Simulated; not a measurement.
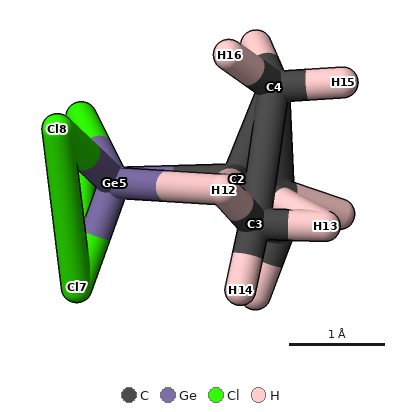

Figure 1. The structure (stick view, seen at a tilt; atoms are numbered from 1 in the order of the input). Sticks mark near contacts.

## Single-point calculation of C4H9Cl3Ge

The run: single-point calculation of C4H9Cl3Ge. Method and program: RKS revPBE0/def2-mTZVP.

Some settings of this run were made unusual or wrong on purpose. The geometry was changed on purpose from one at this level: PBE0-D4/def2-TZVP. Figures and captions count atoms from 1; the log counts them from 0 in places.

## The input
```yaml
crystal:
  periodic: [false, false, false]
  atoms:
    - {symbol: C, position_ang: [0.974553, 0.458241, 0.114853]}
    - {symbol: C, position_ang: [0.081781, -0.048644, 0.091187]}
    - {symbol: C, position_ang: [0.295235, -0.920458, -0.081595]}
    - {symbol: C, position_ang: [-0.390179, 0.058662, 1.021491]}
    - {symbol: Ge, position_ang: [-0.617119, 0.422939, -0.910505]}
    - {symbol: Cl, position_ang: [-0.925966, 1.865590, -0.710887]}
    - {symbol: Cl, position_ang: [-0.044127, 0.318009, -1.925013]}
    - {symbol: Cl, position_ang: [-1.719552, -0.294506, -1.005895]}
    - {symbol: H, position_ang: [1.227142, 0.283839, 0.677066]}
    - {symbol: H, position_ang: [0.712093, 1.092384, 0.244223]}
    - {symbol: H, position_ang: [1.360232, 0.475339, -0.542781]}
    - {symbol: H, position_ang: [-0.340305, -1.284460, -0.100478]}
    - {symbol: H, position_ang: [0.741833, -1.157769, 0.463216]}
    - {symbol: H, position_ang: [0.667815, -1.162914, -0.648875]}
    - {symbol: H, position_ang: [-0.017935, -0.200115, 1.597995]}
    - {symbol: H, position_ang: [-1.104814, -0.295535, 0.874336]}
    - {symbol: H, position_ang: [-0.625611, 0.789537, 1.168208]}
basis:
  gaussian: {orbitals: def2-mTZVP}
hamiltonian: {xc: {name: revPBE0}}
output: {forces: true}
```

Launched with:
```bash
dft run in.yaml --threads 4 --pin off --events-out ev --progress --plain --max-ram 66560MiB --backend cpu
```

## Log
```
Functional definition: revPBE0
  name "revPBE0"
  cite "Zhang & Yang, Phys. Rev. Lett. 80, 890 (1998) doi:10.1103/PhysRevLett.80.890"
  cite "Adamo & Barone, J. Chem. Phys. 110, 6158 (1999) doi:10.1063/1.478522"
  cite "Perdew, Burke & Ernzerhof, Phys. Rev. Lett. 77, 3865 (1996) doi:10.1103/PhysRevLett.77.3865"
  parameter a = 0.25
  parameter kappa = 1.245
  parameter beta = 0.06672455060314922
  exchange = (1 - a)*pbe_x(kappa = kappa, mu = beta*pi^2/3) + a*exact_x
  correlation = pbe_c(beta = beta)
1921 factors; integrals over basis functions are off by at most 3.3e-4 eV
mean field evaluation 1: about -98105.2141 eV, gradient 2.1e2 eV
mean field evaluation 2: about -97685.1110 eV, gradient 4.6e2 eV
mean field evaluation 4: about -98172.3075 eV, gradient 5.2e1 eV
mean field evaluation 8: about -98174.7125 eV, gradient 4.7e-1 eV
mean field evaluation 16: about -98175.0819 eV, gradient 2.8e-4 eV
mean field -98175.08191714 eV, -3607.8677149942 hartree, gradient 7.0e-5 eV, S^2 0.000000; 0 other end points of the search recorded, 0 dependent functions left out
the calculation of the forces begins
reference -98175.08195351 eV, -3607.8677163309 hartree; 58, 58 occupied and 147, 147 virtual orbitals, 1921 factors
Total energy: -98175.08195351 eV, -3607.8677163309 hartree
Atom 0 at     0.974553     0.458241     0.114853 Å, force    23.907698    12.566503   -34.915548 eV/Å
Atom 1 at     0.081781    -0.048644     0.091187 Å, force   -12.547132    41.925921    17.539788 eV/Å
Atom 2 at     0.295235    -0.920458    -0.081595 Å, force    12.335580   -63.025169    -9.770860 eV/Å
Atom 3 at    -0.390179     0.058662     1.021491 Å, force   -20.737123     4.461812    15.122914 eV/Å
Atom 4 at    -0.617119     0.422939    -0.910505 Å, force   -27.342208    48.419638   136.767951 eV/Å
Atom 5 at    -0.925966     1.865590    -0.710887 Å, force   -15.772291    69.269759    11.753911 eV/Å
Atom 6 at    -0.044127     0.318009    -1.925013 Å, force   116.380629   -19.049076  -201.756822 eV/Å
Atom 7 at    -1.719552    -0.294506    -1.005895 Å, force  -116.263196   -71.740315    -6.913996 eV/Å
Atom 8 at     1.227142     0.283839     0.677066 Å, force    30.817334   -17.277659    56.520421 eV/Å
Atom 9 at     0.712093     1.092384     0.244223 Å, force   -11.028354    44.117262     8.671069 eV/Å
Atom 10 at     1.360232     0.475339    -0.542781 Å, force    17.949529     0.504744   -24.075042 eV/Å
Atom 11 at    -0.340305    -1.284460    -0.100478 Å, force   -29.509264   -23.499489    -0.145735 eV/Å
Atom 12 at     0.741833    -1.157769     0.463216 Å, force    20.407478   -14.596702    25.226788 eV/Å
Atom 13 at     0.667815    -1.162914    -0.648875 Å, force    20.783150   -13.228077   -31.856255 eV/Å
Atom 14 at    -0.017935    -0.200115     1.597995 Å, force    18.205646   -13.570746    29.954008 eV/Å
Atom 15 at    -1.104814    -0.295535     0.874336 Å, force   -19.963571   -10.555258     0.856414 eV/Å
Atom 16 at    -0.625611     0.789537     1.168208 Å, force    -7.623905    25.276850     7.020993 eV/Å
Dipole moment:     0.152938    -0.100302     0.227432 e Å
```

## Outcome

```csv
quantity,value
outcome,converged
total energy,−98175.0820 eV
SCF solution under orbital rotations,stable
largest force (length of the vector),233.695 eV/Å
dipole moment,1.40 D
hardware,"4 CPU threads, shared host"
wall time,10 s (CPU time 25 s)
peak memory,0.88 GiB
```

## What went wrong

This input holds a deliberate fault: squeeze. The program still converged; that alone doesn't make its numbers results for the intended system.

Hardware used: 4 threads of AMD EPYC 7R13. The machine was shared with other jobs. The program was a development build.
